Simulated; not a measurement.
# AlAsH4 (triplet): PBE, r2SCAN, B97M-V, PBE0, B3LYP, r2SCAN0 over vertical spin and charge gaps and displaced geometries, cc-pVDZ, part 2 of 3

Gaussian basis; cc-pVDZ, all electrons in the functionals.

## 16. B97M-V, charge 0, triplet

in.yaml

```yaml
crystal:
  periodic: [false, false, false]
  atoms:
    - {symbol: Al, position_ang: [0.058135, 0.092227, 1.881599]}
    - {symbol: As, position_ang: [0.016062, -0.047512, -0.695616]}
    - {symbol: H, position_ang: [-1.091638, 1.087023, 1.230058]}
    - {symbol: H, position_ang: [-0.486338, -1.297543, 2.448035]}
    - {symbol: H, position_ang: [0.248803, 1.377499, -1.155199]}
    - {symbol: H, position_ang: [-1.420944, -0.104175, -1.185263]}
basis:
  gaussian: {orbitals: cc-pVDZ}
magnetization: {spin_polarized: true, initial_magnetization: 2}
hamiltonian: {xc: {name: B97M-V}}
```

On the command line:

```bash
dft run in.yaml --threads 1 --pin off --events-out ev --progress --plain --max-ram 2393MiB
```

The program printed, cut to the lines that bear on the results:

```text
Functional definition: B97M-V
  name "B97M-V"
  cite "Mardirossian & Head-Gordon, J. Chem. Phys. 142, 074111 (2015) doi:10.1063/1.4907719"
  cite "Becke, J. Chem. Phys. 107, 8554 (1997) doi:10.1063/1.475007"
  cite "Vydrov & Van Voorhis, J. Chem. Phys. 133, 244103 (2010) doi:10.1063/1.3521275"
  # Of w^i u^j: cxij and so on, Table III.
[...]
  gx(w, u) = cx00 + cx01*u + cx02*u^2 + (cx10 + cx11*u)*w
[...]
  gos(w, u) = cos00 + cos01*u + cos03*u^3 + cos10*w + cos32*w^3*u^2
[...]
      + integral(e_c_pw_mod_opposite_spin*gos(b97_w_opposite, b97_u_opposite)) + vv10(b, c)
852 factors; their error is unknown
[...]
mean field -67487.05363281 eV, -2480.1034766378 hartree, gradient 4.5e-5 eV, S^2 2.004845; 0 other end points of the search recorded, 0 dependent functions left out
reference -67487.05368915 eV, -2480.1034787083 hartree; 26, 24 occupied and 39, 41 virtual orbitals, 852 factors
Total energy: -67487.05368915 eV, -2480.1034787083 hartree
```

Run time: 10 s. Hardware: 1 thread of Arm Neoverse V2, shared host.

From the report: ⟨S²⟩ of the determinant 2.005 (pure triplet: 2.00).

## 17. B97M-V, charge 0, singlet

Changes to in.yaml since step 16:

```diff
@@ -11,3 +11,3 @@
   gaussian: {orbitals: cc-pVDZ}
-magnetization: {spin_polarized: true, initial_magnetization: 2}
+magnetization: {spin_polarized: true, initial_magnetization: 0}
 hamiltonian: {xc: {name: B97M-V}}
```

Launched as before.

The program printed, cut to the lines that bear on the results:

```text
Functional definition: B97M-V
  name "B97M-V"
  cite "Mardirossian & Head-Gordon, J. Chem. Phys. 142, 074111 (2015) doi:10.1063/1.4907719"
  cite "Becke, J. Chem. Phys. 107, 8554 (1997) doi:10.1063/1.475007"
  cite "Vydrov & Van Voorhis, J. Chem. Phys. 133, 244103 (2010) doi:10.1063/1.3521275"
  # Of w^i u^j: cxij and so on, Table III.
[...]
  gx(w, u) = cx00 + cx01*u + cx02*u^2 + (cx10 + cx11*u)*w
[...]
  gos(w, u) = cos00 + cos01*u + cos03*u^3 + cos10*w + cos32*w^3*u^2
[...]
      + integral(e_c_pw_mod_opposite_spin*gos(b97_w_opposite, b97_u_opposite)) + vv10(b, c)
852 factors; their error is unknown
[...]
mean field -67486.99466572 eV, -2480.1013096374 hartree, gradient 1.6e-5 eV, S^2 0.812894; 8 other end points of the search recorded, 0 dependent functions left out
reference -67486.99472091 eV, -2480.1013116653 hartree; 25, 25 occupied and 40, 40 virtual orbitals, 852 factors
Total energy: -67486.99472091 eV, -2480.1013116653 hartree
```

It took 36 s on 1 thread of Arm Neoverse V2, shared host.

From the report: ⟨S²⟩ of the determinant 0.813 (pure singlet: 0.00). The determinant is far from a pure spin state, so its energy mixes those of several spin states (harmless only where they are near-degenerate, as at dissociation).

From charge 0, triplet: +1.4 kcal/mol.

## 18. B97M-V, displaced geometry v2

in.yaml

```yaml
crystal:
  periodic: [false, false, false]
  atoms:
    - {symbol: Al, position_ang: [0.176418, 0.088969, 1.874527]}
    - {symbol: As, position_ang: [-0.030529, -0.042396, -0.691095]}
    - {symbol: H, position_ang: [-1.061609, 1.059715, 1.226399]}
    - {symbol: H, position_ang: [-0.373200, -1.380121, 2.462590]}
    - {symbol: H, position_ang: [0.258882, 1.275788, -1.243527]}
    - {symbol: H, position_ang: [-1.277335, -0.185623, -1.254625]}
basis:
  gaussian: {orbitals: cc-pVDZ}
magnetization: {spin_polarized: true, initial_magnetization: 2}
hamiltonian: {xc: {name: B97M-V}}
```

The command is unchanged.

The program printed, cut to the lines that bear on the results:

```text
Functional definition: B97M-V
  name "B97M-V"
  cite "Mardirossian & Head-Gordon, J. Chem. Phys. 142, 074111 (2015) doi:10.1063/1.4907719"
  cite "Becke, J. Chem. Phys. 107, 8554 (1997) doi:10.1063/1.475007"
  cite "Vydrov & Van Voorhis, J. Chem. Phys. 133, 244103 (2010) doi:10.1063/1.3521275"
  # Of w^i u^j: cxij and so on, Table III.
[...]
  gx(w, u) = cx00 + cx01*u + cx02*u^2 + (cx10 + cx11*u)*w
[...]
  gos(w, u) = cos00 + cos01*u + cos03*u^3 + cos10*w + cos32*w^3*u^2
[...]
      + integral(e_c_pw_mod_opposite_spin*gos(b97_w_opposite, b97_u_opposite)) + vv10(b, c)
852 factors; their error is unknown
[...]
mean field -67486.71792000 eV, -2480.0911394197 hartree, gradient 3.3e-5 eV, S^2 2.004686; 0 other end points of the search recorded, 0 dependent functions left out
reference -67486.71797578 eV, -2480.0911414697 hartree; 26, 24 occupied and 39, 41 virtual orbitals, 852 factors
Total energy: -67486.71797578 eV, -2480.0911414697 hartree
```

It took 10 s on 1 thread of Arm Neoverse V2, shared host.

From the report: ⟨S²⟩ of the determinant 2.005 (pure triplet: 2.00).

From charge 0, triplet: +7.7 kcal/mol.

## 19. PBE0, charge 0, triplet

in.yaml

```yaml
crystal:
  periodic: [false, false, false]
  atoms:
    - {symbol: Al, position_ang: [0.058135, 0.092227, 1.881599]}
    - {symbol: As, position_ang: [0.016062, -0.047512, -0.695616]}
    - {symbol: H, position_ang: [-1.091638, 1.087023, 1.230058]}
    - {symbol: H, position_ang: [-0.486338, -1.297543, 2.448035]}
    - {symbol: H, position_ang: [0.248803, 1.377499, -1.155199]}
    - {symbol: H, position_ang: [-1.420944, -0.104175, -1.185263]}
basis:
  gaussian: {orbitals: cc-pVDZ}
magnetization: {spin_polarized: true, initial_magnetization: 2}
hamiltonian: {xc: {name: PBE0}}
output: {forces: true, orbitals: {seedname: orbitals}}
```

Launched as before.

The program printed:

```text
Functional definition: PBE0
  name "PBE0"
  cite "Adamo & Barone, J. Chem. Phys. 110, 6158 (1999) doi:10.1063/1.478522"
  cite "Perdew, Burke & Ernzerhof, Phys. Rev. Lett. 77, 3865 (1996) doi:10.1103/PhysRevLett.77.3865"
  parent pbe
  parameter a = 0.25
  parameter kappa = 0.804
  parameter beta = 0.06672455060314922
  exchange = (1 - a)*pbe_x(kappa = kappa, mu = beta*pi^2/3) + a*exact_x
  correlation = pbe_c(beta = beta)
681 factors; integrals over basis functions are off by at most 1.1e-3 eV
mean field evaluation 1: about -67488.7143 eV, gradient 7.4e0 eV
mean field evaluation 2: about -67489.0792 eV, gradient 4.6e0 eV
mean field evaluation 4: about -67489.2920 eV, gradient 3.6e-1 eV
mean field evaluation 8: about -67489.3301 eV, gradient 1.1e-2 eV
mean field evaluation 16: about -67489.3301 eV, gradient 8.2e-5 eV
mean field -67489.33012783 eV, -2480.1871362866 hartree, gradient 8.2e-5 eV, S^2 2.005598; 0 other end points of the search recorded, 0 dependent functions left out
the calculation of the forces begins
reference -67489.33015614 eV, -2480.1871373270 hartree; 26, 24 occupied and 39, 41 virtual orbitals, 681 factors
Total energy: -67489.33015614 eV, -2480.1871373270 hartree
Atom 0 at     0.058135     0.092227     1.881599 Å, force     0.112003     0.042423     0.089377 eV/Å
Atom 1 at     0.016062    -0.047512    -0.695616 Å, force     0.086077    -0.104631    -0.048197 eV/Å
Atom 2 at    -1.091638     1.087023     1.230058 Å, force    -0.083019     0.076647    -0.026539 eV/Å
Atom 3 at    -0.486338    -1.297543     2.448035 Å, force    -0.039482    -0.107224     0.047057 eV/Å
Atom 4 at     0.248803     1.377499    -1.155199 Å, force     0.019491     0.099751    -0.033493 eV/Å
Atom 5 at    -1.420944    -0.104175    -1.185263 Å, force    -0.095070    -0.006967    -0.028205 eV/Å
Dipole moment:     0.007720     0.092465    -0.346054 e Å
```

Wall time 3.4 s (1 thread of Arm Neoverse V2, shared host).

From the report: ⟨S²⟩ of the determinant 2.006 (pure triplet: 2.00).

## 20. PBE0, charge 0, singlet

Changes to in.yaml since step 19:

```diff
@@ -11,4 +11,4 @@
   gaussian: {orbitals: cc-pVDZ}
-magnetization: {spin_polarized: true, initial_magnetization: 2}
+magnetization: {spin_polarized: true, initial_magnetization: 0}
 hamiltonian: {xc: {name: PBE0}}
-output: {forces: true, orbitals: {seedname: orbitals}}
+output: {orbitals: {seedname: orbitals}}
```

Same command.

The program printed, cut to the lines that bear on the results:

```text
Functional definition: PBE0
  name "PBE0"
  cite "Adamo & Barone, J. Chem. Phys. 110, 6158 (1999) doi:10.1063/1.478522"
  cite "Perdew, Burke & Ernzerhof, Phys. Rev. Lett. 77, 3865 (1996) doi:10.1103/PhysRevLett.77.3865"
  parent pbe
[...]
681 factors; integrals over basis functions are off by at most 1.1e-3 eV
[...]
mean field -67489.25745197 eV, -2480.1844654982 hartree, gradient 1.2e-5 eV, S^2 0.959608; 6 other end points of the search recorded, 0 dependent functions left out
reference -67489.25747971 eV, -2480.1844665175 hartree; 25, 25 occupied and 40, 40 virtual orbitals, 681 factors
Total energy: -67489.25747971 eV, -2480.1844665175 hartree
```

It took 11 s on 1 thread of Arm Neoverse V2, shared host.

From the report: ⟨S²⟩ of the determinant 0.960 (pure singlet: 0.00). The determinant is far from a pure spin state, so its energy mixes those of several spin states (harmless only where they are near-degenerate, as at dissociation).

From charge 0, triplet: +1.7 kcal/mol.

## 21. PBE0, charge 0, quintet

Changes to in.yaml since step 20:

```diff
@@ -11,4 +11,4 @@
   gaussian: {orbitals: cc-pVDZ}
-magnetization: {spin_polarized: true, initial_magnetization: 0}
+magnetization: {spin_polarized: true, initial_magnetization: 4}
 hamiltonian: {xc: {name: PBE0}}
-output: {orbitals: {seedname: orbitals}}
+output: {forces: true, orbitals: {seedname: orbitals}}
```

Same command.

The program printed:

```text
Functional definition: PBE0
  name "PBE0"
  cite "Adamo & Barone, J. Chem. Phys. 110, 6158 (1999) doi:10.1063/1.478522"
  cite "Perdew, Burke & Ernzerhof, Phys. Rev. Lett. 77, 3865 (1996) doi:10.1103/PhysRevLett.77.3865"
  parent pbe
  parameter a = 0.25
  parameter kappa = 0.804
  parameter beta = 0.06672455060314922
  exchange = (1 - a)*pbe_x(kappa = kappa, mu = beta*pi^2/3) + a*exact_x
  correlation = pbe_c(beta = beta)
681 factors; integrals over basis functions are off by at most 1.1e-3 eV
mean field evaluation 1: about -67481.1335 eV, gradient 1.1e1 eV
mean field evaluation 2: about -67472.4003 eV, gradient 2.9e1 eV
mean field evaluation 4: about -67482.6402 eV, gradient 2.8e0 eV
mean field evaluation 8: about -67482.7599 eV, gradient 1.4e0 eV
mean field evaluation 16: about -67483.1954 eV, gradient 2.1e-1 eV
mean field evaluation 32: about -67483.1167 eV, gradient 8.8e-1 eV
mean field -67483.19955871 eV, -2479.9618420270 hartree, gradient 1.2e-5 eV, S^2 6.015959; 4 other end points of the search recorded, 0 dependent functions left out
the calculation of the forces begins
reference -67483.19958912 eV, -2479.9618431447 hartree; 27, 23 occupied and 38, 42 virtual orbitals, 681 factors
Total energy: -67483.19958912 eV, -2479.9618431447 hartree
Atom 0 at     0.058135     0.092227     1.881599 Å, force     2.661155     1.338175     1.934689 eV/Å
Atom 1 at     0.016062    -0.047512    -0.695616 Å, force     0.266452    -0.828464    -1.318505 eV/Å
Atom 2 at    -1.091638     1.087023     1.230058 Å, force    -1.395250     0.612269    -0.148952 eV/Å
Atom 3 at    -0.486338    -1.297543     2.448035 Å, force    -1.066506    -1.416192     0.099884 eV/Å
Atom 4 at     0.248803     1.377499    -1.155199 Å, force    -0.020263     0.270487     0.021071 eV/Å
Atom 5 at    -1.420944    -0.104175    -1.185263 Å, force    -0.445589     0.023724    -0.588188 eV/Å
Dipole moment:    -0.239488    -0.126972    -0.505105 e Å
```

It took 6 s on 1 thread of Arm Neoverse V2, shared host.

From the report: ⟨S²⟩ of the determinant 6.016 (pure quintet: 6.00).

From charge 0, triplet: +141.4 kcal/mol.

## 22. PBE0, charge 1, doublet

Changes to in.yaml since step 21:

```diff
@@ -11,4 +11,5 @@
   gaussian: {orbitals: cc-pVDZ}
-magnetization: {spin_polarized: true, initial_magnetization: 4}
+total_charge: 1
+magnetization: {spin_polarized: true, initial_magnetization: 1}
 hamiltonian: {xc: {name: PBE0}}
-output: {forces: true, orbitals: {seedname: orbitals}}
+output: {orbitals: {seedname: orbitals}}
```

Launched as before.

The program printed, cut to the lines that bear on the results:

```text
Functional definition: PBE0
  name "PBE0"
  cite "Adamo & Barone, J. Chem. Phys. 110, 6158 (1999) doi:10.1063/1.478522"
  cite "Perdew, Burke & Ernzerhof, Phys. Rev. Lett. 77, 3865 (1996) doi:10.1103/PhysRevLett.77.3865"
  parent pbe
[...]
681 factors; integrals over basis functions are off by at most 1.1e-3 eV
[...]
mean field -67481.85877524 eV, -2479.9125691435 hartree, gradient 3.5e-5 eV, S^2 0.755207; 2 other end points of the search recorded, 0 dependent functions left out
reference -67481.85880388 eV, -2479.9125701957 hartree; 25, 24 occupied and 40, 41 virtual orbitals, 681 factors
Total energy: -67481.85880388 eV, -2479.9125701957 hartree
```

Wall time 4.2 s (1 thread of Arm Neoverse V2, shared host).

From the report: ⟨S²⟩ of the determinant 0.755 (pure doublet: 0.75).

From charge 0, triplet: +172.3 kcal/mol.

## 23. PBE0, charge 1, quartet

Changes to in.yaml since step 22:

```diff
@@ -12,3 +12,3 @@
 total_charge: 1
-magnetization: {spin_polarized: true, initial_magnetization: 1}
+magnetization: {spin_polarized: true, initial_magnetization: 3}
 hamiltonian: {xc: {name: PBE0}}
```

Launched as before.

The program printed, cut to the lines that bear on the results:

```text
Functional definition: PBE0
  name "PBE0"
  cite "Adamo & Barone, J. Chem. Phys. 110, 6158 (1999) doi:10.1063/1.478522"
  cite "Perdew, Burke & Ernzerhof, Phys. Rev. Lett. 77, 3865 (1996) doi:10.1103/PhysRevLett.77.3865"
  parent pbe
[...]
681 factors; integrals over basis functions are off by at most 1.1e-3 eV
[...]
mean field -67478.92018183 eV, -2479.8045778275 hartree, gradient 8.6e-6 eV, S^2 3.764134; 2 other end points of the search recorded, 0 dependent functions left out
reference -67478.92021155 eV, -2479.8045789194 hartree; 26, 23 occupied and 39, 42 virtual orbitals, 681 factors
Total energy: -67478.92021155 eV, -2479.8045789194 hartree
```

Wall time 4.4 s (1 thread of Arm Neoverse V2, shared host).

From the report: ⟨S²⟩ of the determinant 3.764 (pure quartet: 3.75).

From charge 0, triplet: +240.1 kcal/mol.

## 24. PBE0, displaced geometry v1

in.yaml

```yaml
crystal:
  periodic: [false, false, false]
  atoms:
    - {symbol: Al, position_ang: [0.060064, 0.103610, 1.891308]}
    - {symbol: As, position_ang: [0.017158, -0.052272, -0.697060]}
    - {symbol: H, position_ang: [-1.042578, 1.141573, 1.186001]}
    - {symbol: H, position_ang: [-0.540055, -1.305807, 2.433780]}
    - {symbol: H, position_ang: [0.152702, 1.385414, -1.220943]}
    - {symbol: H, position_ang: [-1.453334, -0.109278, -1.213823]}
basis:
  gaussian: {orbitals: cc-pVDZ}
magnetization: {spin_polarized: true, initial_magnetization: 2}
hamiltonian: {xc: {name: PBE0}}
output: {orbitals: {seedname: orbitals}}
```

The command is unchanged.

The program printed, cut to the lines that bear on the results:

```text
Functional definition: PBE0
  name "PBE0"
  cite "Adamo & Barone, J. Chem. Phys. 110, 6158 (1999) doi:10.1063/1.478522"
  cite "Perdew, Burke & Ernzerhof, Phys. Rev. Lett. 77, 3865 (1996) doi:10.1103/PhysRevLett.77.3865"
  parent pbe
[...]
682 factors; integrals over basis functions are off by at most 9.8e-4 eV
[...]
mean field -67489.30307642 eV, -2480.1861421658 hartree, gradient 3.6e-5 eV, S^2 2.005634; 0 other end points of the search recorded, 0 dependent functions left out
reference -67489.30310442 eV, -2480.1861431947 hartree; 26, 24 occupied and 39, 41 virtual orbitals, 682 factors
Total energy: -67489.30310442 eV, -2480.1861431947 hartree
```

It took 2.9 s on 1 thread of Arm Neoverse V2, shared host.

From the report: ⟨S²⟩ of the determinant 2.006 (pure triplet: 2.00).

From charge 0, triplet: +0.6 kcal/mol.

Orbitals, density, ELF and potential are computed afterwards from the orbital file.

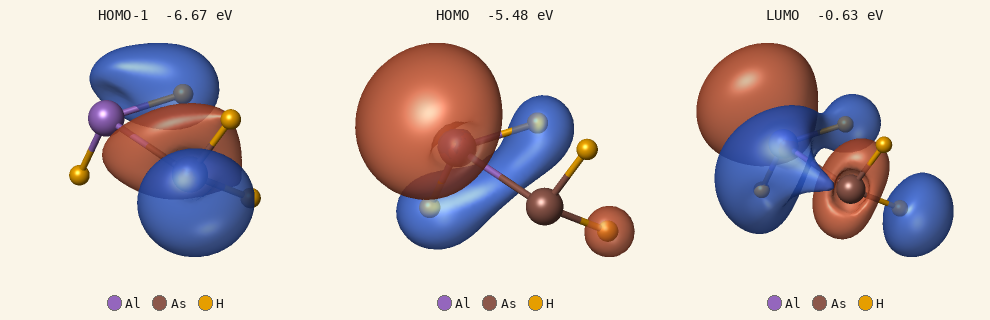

Frontier orbitals at PBE0/cc-pVDZ (alpha spin); each surface holds 70 % of the orbital's density, blue and red mark the sign.

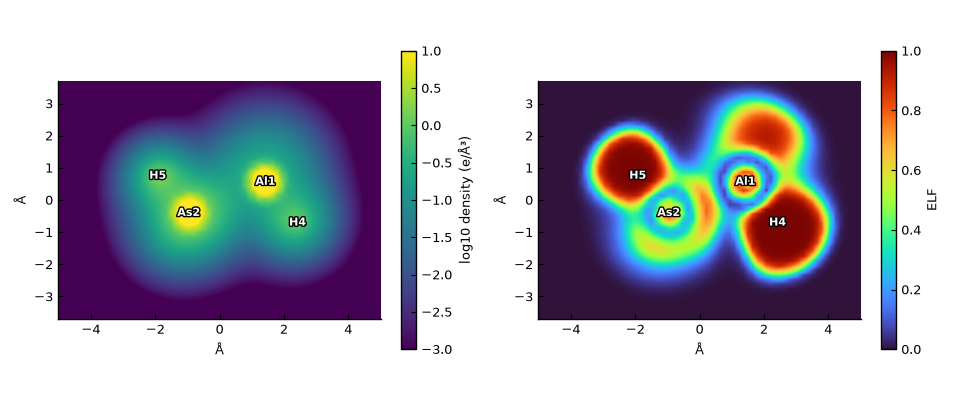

Density (left) and ELF (right) in a plane through or near 4 of the atoms.

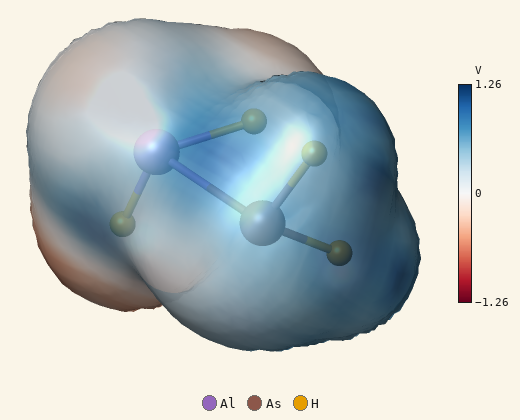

The potential that a unit positive charge feels on the 0.002 e/bohr³ surface, from -0.54 to 1.26 V.

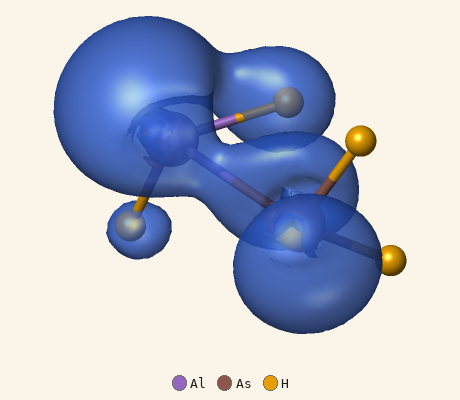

Spin density at ±0.04 e/Å³ (alpha excess blue, beta excess red).

## 25. PBE0, displaced geometry v2

in.yaml

```yaml
crystal:
  periodic: [false, false, false]
  atoms:
    - {symbol: Al, position_ang: [0.176418, 0.088969, 1.874527]}
    - {symbol: As, position_ang: [-0.030529, -0.042396, -0.691095]}
    - {symbol: H, position_ang: [-1.061609, 1.059715, 1.226399]}
    - {symbol: H, position_ang: [-0.373200, -1.380121, 2.462590]}
    - {symbol: H, position_ang: [0.258882, 1.275788, -1.243527]}
    - {symbol: H, position_ang: [-1.277335, -0.185623, -1.254625]}
basis:
  gaussian: {orbitals: cc-pVDZ}
magnetization: {spin_polarized: true, initial_magnetization: 2}
hamiltonian: {xc: {name: PBE0}}
output: {orbitals: {seedname: orbitals}}
```

Same command.

The program printed, cut to the lines that bear on the results:

```text
Functional definition: PBE0
  name "PBE0"
  cite "Adamo & Barone, J. Chem. Phys. 110, 6158 (1999) doi:10.1063/1.478522"
  cite "Perdew, Burke & Ernzerhof, Phys. Rev. Lett. 77, 3865 (1996) doi:10.1103/PhysRevLett.77.3865"
  parent pbe
[...]
680 factors; integrals over basis functions are off by at most 1.1e-3 eV
[...]
mean field -67488.97140438 eV, -2480.1739534431 hartree, gradient 2.3e-5 eV, S^2 2.005544; 0 other end points of the search recorded, 0 dependent functions left out
reference -67488.97143294 eV, -2480.1739544928 hartree; 26, 24 occupied and 39, 41 virtual orbitals, 680 factors
Total energy: -67488.97143294 eV, -2480.1739544928 hartree
```

It took 2.9 s on 1 thread of Arm Neoverse V2, shared host.

From the report: ⟨S²⟩ of the determinant 2.006 (pure triplet: 2.00).

From charge 0, triplet: +8.3 kcal/mol.

Orbitals, density, ELF and potential are computed afterwards from the orbital file.

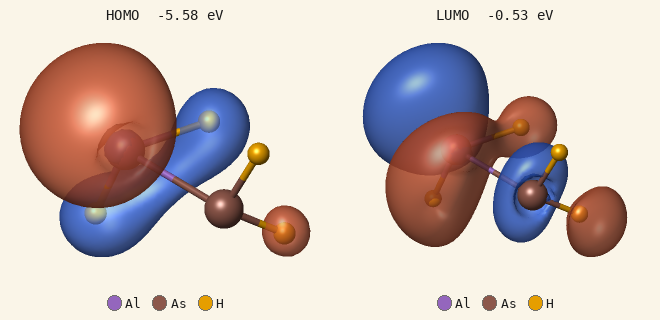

Frontier orbitals at PBE0/cc-pVDZ (alpha spin); each surface holds 70 % of the orbital's density, blue and red mark the sign.

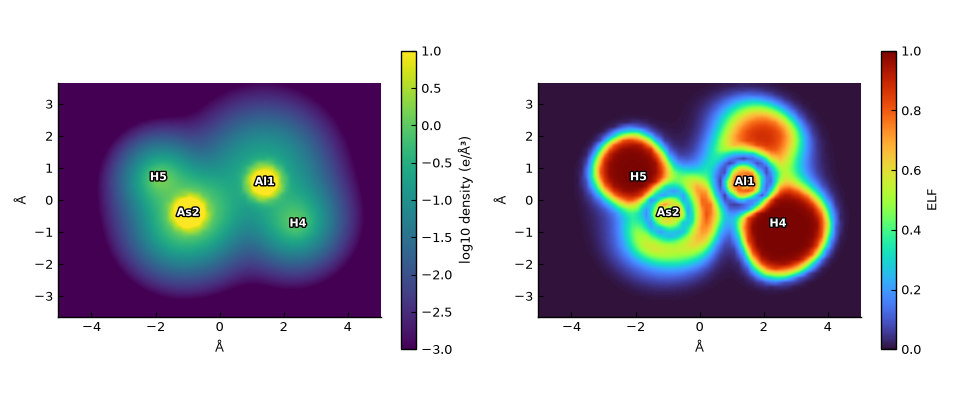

Density (left) and ELF (right) in a plane through or near 4 of the atoms.

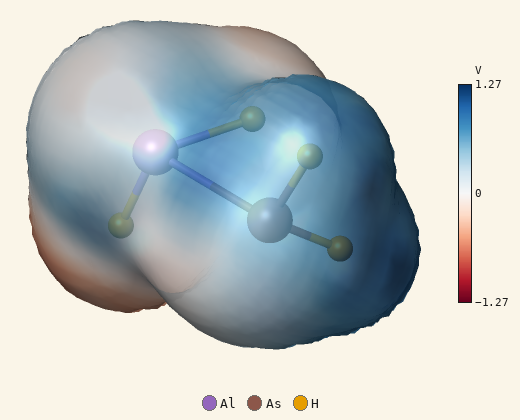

The potential that a unit positive charge feels on the 0.002 e/bohr³ surface, from -0.58 to 1.27 V.

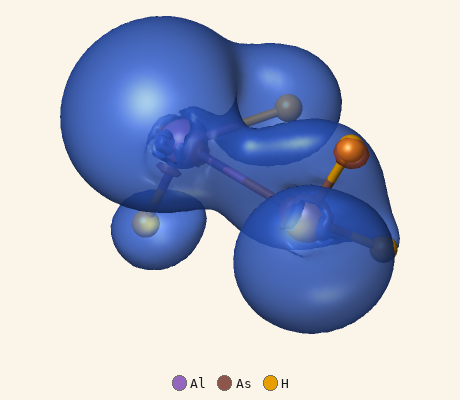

Spin density at ±0.02 e/Å³ (alpha excess blue, beta excess red).

## 26. B3LYP, charge 0, triplet

in.yaml

```yaml
crystal:
  periodic: [false, false, false]
  atoms:
    - {symbol: Al, position_ang: [0.058135, 0.092227, 1.881599]}
    - {symbol: As, position_ang: [0.016062, -0.047512, -0.695616]}
    - {symbol: H, position_ang: [-1.091638, 1.087023, 1.230058]}
    - {symbol: H, position_ang: [-0.486338, -1.297543, 2.448035]}
    - {symbol: H, position_ang: [0.248803, 1.377499, -1.155199]}
    - {symbol: H, position_ang: [-1.420944, -0.104175, -1.185263]}
basis:
  gaussian: {orbitals: cc-pVDZ}
magnetization: {spin_polarized: true, initial_magnetization: 2}
hamiltonian: {xc: {name: B3LYP}}
```

Same command.

The program printed, cut to the lines that bear on the results:

```text
Functional definition: B3LYP
  name "B3LYP"
  cite "Stephens, Devlin, Chabalowski & Frisch, J. Phys. Chem. 98, 11623 (1994) doi:10.1021/j100096a001"
  cite "Becke, Phys. Rev. A 38, 3098 (1988) doi:10.1103/PhysRevA.38.3098"
  cite "Lee, Yang & Parr, Phys. Rev. B 37, 785 (1988) doi:10.1103/PhysRevB.37.785"
  cite "Vosko, Wilk & Nusair, Can. J. Phys. 58, 1200 (1980) doi:10.1139/p80-159"
[...]
681 factors; integrals over basis functions are off by at most 1.1e-3 eV
[...]
mean field -67501.73718094 eV, -2480.6430870786 hartree, gradient 7.9e-5 eV, S^2 2.004295; 0 other end points of the search recorded, 0 dependent functions left out
reference -67501.73741264 eV, -2480.6430955935 hartree; 26, 24 occupied and 39, 41 virtual orbitals, 681 factors
Total energy: -67501.73741264 eV, -2480.6430955935 hartree
```

Wall time 2.9 s (1 thread of Arm Neoverse V2, shared host).

From the report: ⟨S²⟩ of the determinant 2.004 (pure triplet: 2.00).

(Part 2 of 3 ends here.)
